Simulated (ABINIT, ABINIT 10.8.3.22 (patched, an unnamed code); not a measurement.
**A GW run on KF (Pm-3m) in ABINIT, with inputs changed**

What do changed inputs do to GW on KF (Pm-3m)?

Method: LDA and many-body steps on it, plane waves, in ABINIT 10.8.3.22 (patched build).

## (1) The structure

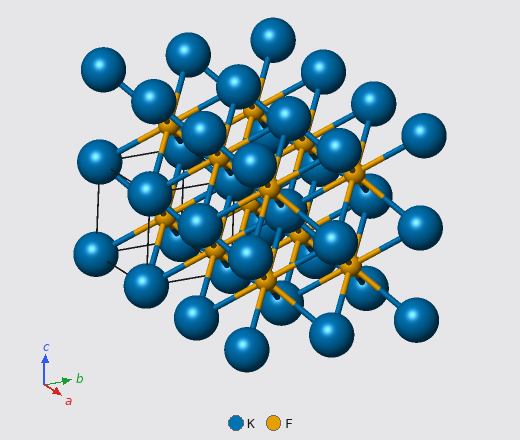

Start, viewed slightly off an axis; potassium blue, fluorine orange. 3×2×2 cells are drawn. Some periodic images of atoms are drawn too.

The cell and positions are those that the Materials Project relaxed with its own functionals (PBE, PBE+U or r2SCAN), kept fixed. This is not the form that KF usually takes at ambient conditions.

## (2) Screening, 4×4×4 mesh, 40 bands, screening to 114.3 eV

This step: ABINIT 10.8.3.22 (patched build); RPA screening on LDA, plane waves, norm-conserving pseudopotentials.

The RPA dielectric matrix is built and inverted for each q.

File run.abi:

```
acell 3*1.0 Angstrom
rprim 
  3.258955000000 0.000000000000 0.000000000000
  0.000000000000 3.258955000000 0.000000000000
  0.000000000000 0.000000000000 3.258955000000
ntypat 2
znucl 19 9
natom 2
typat 1 2
xred 
  0.000000000000 0.000000000000 0.000000000000
  0.500000000000 0.500000000000 0.500000000000
pp_dirpath "pseudos"
pseudos "K.upf, F.upf"
ecut 36
ngkpt 4 4 4
nshiftk 1
shiftk 0 0 0
kptopt 1
chksymbreak 0
istwfk *1
occopt 1
irdwfk 1
optdriver 3
nband 40
ecuteps 4.2
inclvkb 2
awtr 1
symchi 1
indata_prefix "in"
outdata_prefix "out"
tmpdata_prefix "tmp"
```

Launch:

```sh
$ abinit run.abi > log
```

The program printed:

```text
.Version 10.8.3.22 of ABINIT. v10.8.2 released Aug 2026.

 Symmetries : space group Pm -3 m (#221); Bravais cP (primitive cubic)
[... echo of the input left out ...]
== DATASET  1 ==================================================================
-   mpi_nproc: 1, omp_nthreads: -1 (-1 if OMP is not activated)

--- !DatasetInfo
iteration_state: {dtset: 1, }
dimensions: {natom: 2, nkpt: 10, mband: 40, nsppol: 1, nspinor: 1, nspden: 1, mpw: 2469, }
cutoff_energies: {ecut:  36.0, pawecutdg:  -1.0, }
electrons: {nelect:   1.60000000E+01, charge:   0.00000000E+00, occopt:   1.00000000E+00, tsmear:   1.00000000E-02, }

 SCREENING: Calculation of the susceptibility and dielectric matrices

 Based on a program developped by R.W. Godby, V. Olevano, G. Onida, and L. Reining.
 Incorporated in ABINIT by V. Olevano, G.-M. Rignanese, and M. Torrent.
.Using double precision arithmetic ; gwpc =  8

[... cell and pseudopotentials left out ...]
--------------------------------------------------------------------------------

 ==== K-mesh for the wavefunctions ====
 Number of points in the irreducible wedge :    10
[... list of points left out ...]
 Together with 48 symmetry operations and time-reversal symmetry
 yields    64 points in the full Brillouin Zone.

 ==== Q-mesh for the screening function ====
 Number of points in the irreducible wedge :    10
[... list of points left out ...]
 Together with 48 symmetry operations and time-reversal symmetry
 yields    64 points in the full Brillouin Zone.

 setmesh: FFT mesh size selected  =    24x   24x   24
          total number of points  =        13824

 vcoul_init : cutoff-mode = AUXILIARY_FUNCTION
 q-points for optical limit:   1
     1)      0.000010    0.000020    0.000030

- screening: taking advantage of time-reversal symmetry
- Maximum band index for partially occupied states nbvw = 8
- Remaining bands to be divided among processors   nbcw = 32
- Number of bands treated by each node ~32

 Number of electrons calculated from density =   16.0000; Expected =   16.0000
 average of density, n =  0.068500
 r_s =    1.5161
 omega_plasma =   25.2464 [eV]

 calculating chi0 at frequencies [eV] :
  1    0.000000E+00    0.000000E+00
  2    0.000000E+00    2.524642E+01

--------------------------------------------------------------------------------
  q-point number  1        q = ( 0.000000, 0.000000, 0.000000) [r.l.u.]
--------------------------------------------------------------------------------
[... chi0 elements left out ...]
 For q-point:  0.000010 0.000020 0.000030
  dielectric constant =   2.0999
  dielectric constant without local fields =   2.2995

  Average fulfillment of the sum rule on Im[epsilon] for q-point    1 :     42.84  [%]
[... wings left out ...]
  q-point number  2        q = ( 0.250000, 0.000000, 0.000000) [r.l.u.]
--------------------------------------------------------------------------------
[... chi0 elements left out ...]
  Average fulfillment of the sum rule on Im[epsilon] for q-point    2 :     59.36  [%]

 [... 8 further q-points ...]
```

Elapsed: 13 s, on 1 MPI rank of Arm Neoverse V2, shared host; peak memory 0.17 GiB.

This step gave:

```
ε∞ with local fields, on this mesh, along the program's q direction : 2.100
the same without local fields                                       : 2.300
plasma frequency                                                    : 25.25 eV
plane waves in the screening matrix                                 : 93
```

Local fields lower ε∞ by 9 %. On a Γ-centred mesh this coarse the value itself is usually too large, while a short band sum pulls it down.

## (3) Base

The self-energy is evaluated for the states that the input lists, and the levels follow from it, in one-shot runs by the linearised quasiparticle equation.

This step: G0W0 on LDA, plane waves, norm-conserving pseudopotentials.

Edit run.abi of step 2 so:

```diff
@@ -23,8 +23,17 @@
 irdwfk 1
-optdriver 3
+optdriver 4
 nband 40
+gwcalctyp 0
+ecutsigx 36
+symsigma 1
+nkptgw 2
+kptgw 
+  0.5000000000 0.5000000000 0.0000000000
+  0.0000000000 0.0000000000 0.0000000000
+bdgw 
+  6 10
+  6 11
 ecuteps 4.2
-inclvkb 2
-awtr 1
-symchi 1
+irdscr 1
+ppmodel 1
 indata_prefix "in"
```

Launch:

```sh
$ abinit run.abi > log
```

The program printed:

```text
.Version 10.8.3.22 of ABINIT. v10.8.2 released Aug 2026.

 Symmetries : space group Pm -3 m (#221); Bravais cP (primitive cubic)
[... echo of the input left out ...]
== DATASET  1 ==================================================================
-   mpi_nproc: 1, omp_nthreads: -1 (-1 if OMP is not activated)

--- !DatasetInfo
iteration_state: {dtset: 1, }
dimensions: {natom: 2, nkpt: 10, mband: 40, nsppol: 1, nspinor: 1, nspden: 1, mpw: 2469, }
cutoff_energies: {ecut:  36.0, pawecutdg:  -1.0, }
electrons: {nelect:   1.60000000E+01, charge:   0.00000000E+00, occopt:   1.00000000E+00, tsmear:   1.00000000E-02, }

 SIGMA: Calculation of the GW corrections

 Based on a program developped by R.W. Godby, V. Olevano, G. Onida, and L. Reining.
 Incorporated in ABINIT by V. Olevano, G.-M. Rignanese, and M. Torrent.
.Using double precision arithmetic ; gwpc =  8

[... cell and pseudopotentials left out ...]
--------------------------------------------------------------------------------

 ==== K-mesh for the wavefunctions ====
 Number of points in the irreducible wedge :    10
[... list of points left out ...]
 Together with 48 symmetry operations and time-reversal symmetry
 yields    64 points in the full Brillouin Zone.

 ==== Q-mesh for screening function ====
 Number of points in the irreducible wedge :    10
[... list of points left out ...]
 Together with 48 symmetry operations and time-reversal symmetry
 yields    64 points in the full Brillouin Zone.

 vcoul_init : cutoff-mode = AUXILIARY_FUNCTION
 q-points for optical limit:   1
     1)      0.000010    0.000020    0.000030
 setmesh: FFT mesh size selected  =    36x   36x   36
          total number of points  =        46656

 Number of electrons calculated from density =   16.0000; Expected =   16.0000
 average of density, n =  0.068500
 r_s =    1.5161
 omega_plasma =   25.2464 [eV]

 === KS Band Gaps ===
  >>>> For spin  1
   Minimum direct gap =   5.9874 [eV], located at k-point      :   0.0000  0.0000  0.0000
   Fundamental gap    =   5.9367 [eV], Top of valence bands at :   0.5000  0.5000  0.0000
                                       Bottom of conduction at :   0.0000  0.0000  0.0000
 SIGMA fundamental parameters:
 PLASMON POLE MODEL  1
 number of plane-waves for SigmaX                 2469
 number of plane-waves for SigmaC and W             93
 number of plane-waves for wavefunctions          2469
 number of bands                                    40
 number of independent spin polarizations            1
 number of spinorial components                      1
 number of k-points in IBZ                          10
 number of q-points in IBZ                          10
 number of symmetry operations                      48
 number of k-points in BZ                           64
 number of q-points in BZ                           64
 number of frequencies for dSigma/dE                 9
 frequency step for dSigma/dE [eV]                0.25
 number of omega for Sigma on real axis              0
 max omega for Sigma on real axis  [eV]           0.00
 zcut for avoiding poles [eV]                     0.10

 EPSILON^-1 parameters (SCR file):
 dimension of the eps^-1 matrix on file             93
 dimension of the eps^-1 matrix used                93
 number of plane-waves for wavefunctions          2469
 number of bands                                    40
 number of q-points in IBZ                          10
 number of frequencies                               2
 number of real frequencies                          1
 number of imag frequencies                          1

 matrix elements of self-energy operator (all in [eV])

 Perturbative Calculation

--- !SelfEnergy_ee
iteration_state: {dtset: 1, }
kpoint     : [   0.500,    0.500,    0.000, ]
spin       : 1
KS_gap     :    8.292
QP_gap     :   13.077
Delta_QP_KS:    4.785
data: !SigmaeeData |
     Band     E0 <VxcDFT>   SigX SigC(E0)      Z dSigC/dE  Sig(E)    E-E0       E
        6   0.146 -20.671 -28.402   4.979   0.810  -0.235 -22.900  -2.229  -2.083
        7   0.146 -20.671 -28.402   4.979   0.810  -0.235 -22.900  -2.229  -2.083
        8   0.768 -21.873 -29.688   5.219   0.807  -0.239 -23.968  -2.095  -1.327
        9   9.060 -11.169  -5.336  -2.804   0.888  -0.126  -8.479   2.690  11.750
       10   9.526 -10.662  -4.631  -2.981   0.887  -0.127  -7.956   2.706  12.233

--- !SelfEnergy_ee
iteration_state: {dtset: 1, }
kpoint     : [   0.000,    0.000,    0.000, ]
spin       : 1
KS_gap     :    5.987
QP_gap     :   10.000
Delta_QP_KS:    4.012
data: !SigmaeeData |
     Band     E0 <VxcDFT>   SigX SigC(E0)      Z dSigC/dE  Sig(E)    E-E0       E
        6   0.717 -21.747 -29.513   5.159   0.808  -0.238 -23.853  -2.106  -1.389
        7   0.717 -21.747 -29.513   5.159   0.808  -0.238 -23.853  -2.106  -1.389
        8   0.717 -21.747 -29.513   5.159   0.808  -0.238 -23.853  -2.106  -1.389
        9   6.705 -10.046  -4.987  -2.914   0.889  -0.125  -8.140   1.906   8.611
       10   8.882 -10.760  -4.750  -2.853   0.889  -0.125  -7.955   2.805  11.687
       11   8.882 -10.760  -4.750  -2.853   0.889  -0.125  -7.955   2.805  11.687

== END DATASET(S) ==============================================================
================================================================================

 -outvars: echo values of variables after computation  --------
           etotal      0.0000000000E+00
            nband          40
             nkpt          10
          spgroup         221
 [... the other variables as echoed above ...]

 Calculation completed.
```

Elapsed: 4.8 s, on 1 MPI rank; peak memory 0.17 GiB.

This step gave:

| Property | Result |
| --- | --- |
| G0W0 gap on the points computed | 9.938 eV |
| starting gap on the mesh | 5.937 eV |
| k of the valence top | 0.5, 0.5, 0 |
| k of the conduction bottom | 0, 0, 0 |
| Z at the valence top | 0.807 |
| Z at the conduction bottom | 0.889 |
| least direct G0W0 gap on the computed points | 10 eV |

The gap on the mesh goes from 5.94 eV to 9.94 eV, a correction of +4.00 eV.

## (4) Contour deformation on a plasmon-pole file

Edit run.abi of step 3 so:

```diff
@@ -25,3 +25,3 @@
 nband 40
-gwcalctyp 0
+gwcalctyp 2
 ecutsigx 36
@@ -37,3 +37,2 @@
 irdscr 1
-ppmodel 1
 indata_prefix "in"
```

Launch:

```sh
$ abinit run.abi > log
```

The program printed:

```text
.Version 10.8.3.22 of ABINIT. v10.8.2 released Aug 2026.

 Symmetries : space group Pm -3 m (#221); Bravais cP (primitive cubic)
================================================================================
 Values of the parameters that define the memory need of the present run
     intxc =       0    ionmov =       0      iscf =       7    lmnmax =       6
     lnmax =       6     mgfft =      36  mpssoang =       3    mqgrid =    3001
     natom =       2  nloc_mem =       1    nspden =       1   nspinor =       1
    nsppol =       1      nsym =      48    n1xccc =    2501    ntypat =       2
    occopt =       1   xclevel =       1
-    mband =          40        mffmem =           1         mkmem =          10
       mpw =        2469          nfft =       46656          nkpt =          10
================================================================================
  Rough estimation (10% accuracy) of disk space for files :
================================================================================

--------------------------------------------------------------------------------
------------- Echo of variables that govern the present computation ------------
--------------------------------------------------------------------------------
 -outvars: echo values of preprocessed input variables --------
            acell      1.8897261259E+00  1.8897261259E+00  1.8897261259E+00 Bohr

             bdgw           6      10       6      11
      chksymbreak           0
             ecut      3.60000000E+01 Hartree
          ecuteps      4.20000000E+00 Hartree
         ecutsigx      3.60000000E+01 Hartree
          ecutwfn      3.60000000E+01 Hartree
-          fftalg         112
        gwcalctyp           2
           irdscr           1
[...]
1)      0.000010    0.000020    0.000030
 setmesh: FFT mesh size selected  =    36x   36x   36
          total number of points  =        46656

 Number of electrons calculated from density =   16.0000; Expected =   16.0000
 average of density, n =  0.068500
 r_s =    1.5161
 omega_plasma =   25.2464 [eV]

 === KS Band Gaps ===
  >>>> For spin  1
   Minimum direct gap =   5.9874 [eV], located at k-point      :   0.0000  0.0000  0.0000
   Fundamental gap    =   5.9367 [eV], Top of valence bands at :   0.5000  0.5000  0.0000
                                       Bottom of conduction at :   0.0000  0.0000  0.0000
 SIGMA fundamental parameters:
 CONTOUR DEFORMATION
 number of plane-waves for SigmaX                 2469
 number of plane-waves for SigmaC and W             93
 number of plane-waves for wavefunctions          2469
 number of bands                                    40
 number of independent spin polarizations            1
 number of spinorial components                      1
 number of k-points in IBZ                          10
 number of q-points in IBZ                          10
 number of symmetry operations                      48
 number of k-points in BZ                           64
 number of q-points in BZ                           64
 number of frequencies for dSigma/dE                 9
 frequency step for dSigma/dE [eV]                0.25
 number of omega for Sigma on real axis              0
 max omega for Sigma on real axis  [eV]           0.00
 zcut for avoiding poles [eV]                     0.10

 EPSILON^-1 parameters (SCR file):
 dimension of the eps^-1 matrix on file             93
 dimension of the eps^-1 matrix used                93
 number of plane-waves for wavefunctions          2469
 number of bands                                    40
 number of q-points in IBZ                          10
 number of frequencies                               2
 number of real frequencies                          1
 number of imag frequencies                          1

 matrix elements of self-energy operator (all in [eV])

 Perturbative Calculation

--- !ERROR
message: |
    Fatal error

--- from the log ---
Fatal error
```

Elapsed: 2.2 s, on 1 MPI rank; peak memory 0.16 GiB.

The run stopped with an error after 2.2 s.

The fault put into this input: contour deformation on a plasmon-pole file.

## (5) Side by side

Times are wall times on 1 MPI rank of Arm Neoverse V2, shared host, good to a factor of about two. A run's time includes the screening step that it read.

| run | mesh | bands | screening cutoff (eV) | DFT gap (eV) | gap on the mesh (eV) | direct (eV) | ε∞ used | time |
| --- | --- | --- | --- | --- | --- | --- | --- | --- |
| base | 4×4×4 | 40 | 114.3 | 5.937 | 9.938 | 10.000 | 2.10 | 18 s |

## (6) What came out

```json
{
  "base": "9.938 eV",
  "known limits": "not at the basis limit; coarse k mesh"
}
```

**Reading.** Bands and cutoff are finite, so the gap is not at the basis limit. The miss can reach some tenths of an eV and take either sign; the mesh is an error of its own. In the G0W0 run levels were corrected at 2 k points alone, so a gap called «on the mesh» is the least over those, and an edge elsewhere would be missed. The 4×4×4 mesh is coarse for this cell, which bears on the long-range parts of exchange and screening.

[Paths, hosts, dates, memory and timing lines, banners, echoed tables and standing remarks are left out of the program output.]

[Logs are printed without paths, hosts, clocks, repeated set-up lines and the standing remarks that a program may print on its own settings, such as how far it seeks lower states.]

[Runs of the session that timed out or met a known fault of the program may be left out.]

[Hosts, paths, dates, database ids (printed as entryN), source tags and the programs' standing remarks are cut or masked in the printed files.]

[G0W0 gaps are taken among the corrected bands and points alone; a level outside them can change the order at an edge.]

[Where the unnamed code stands beside ABINIT at settings called matched, ABINIT's density can come from a denser mesh and the files from another edition; pairs whose starting gaps differed by over 0.03 eV were left out, so agreement reads better than it is.]
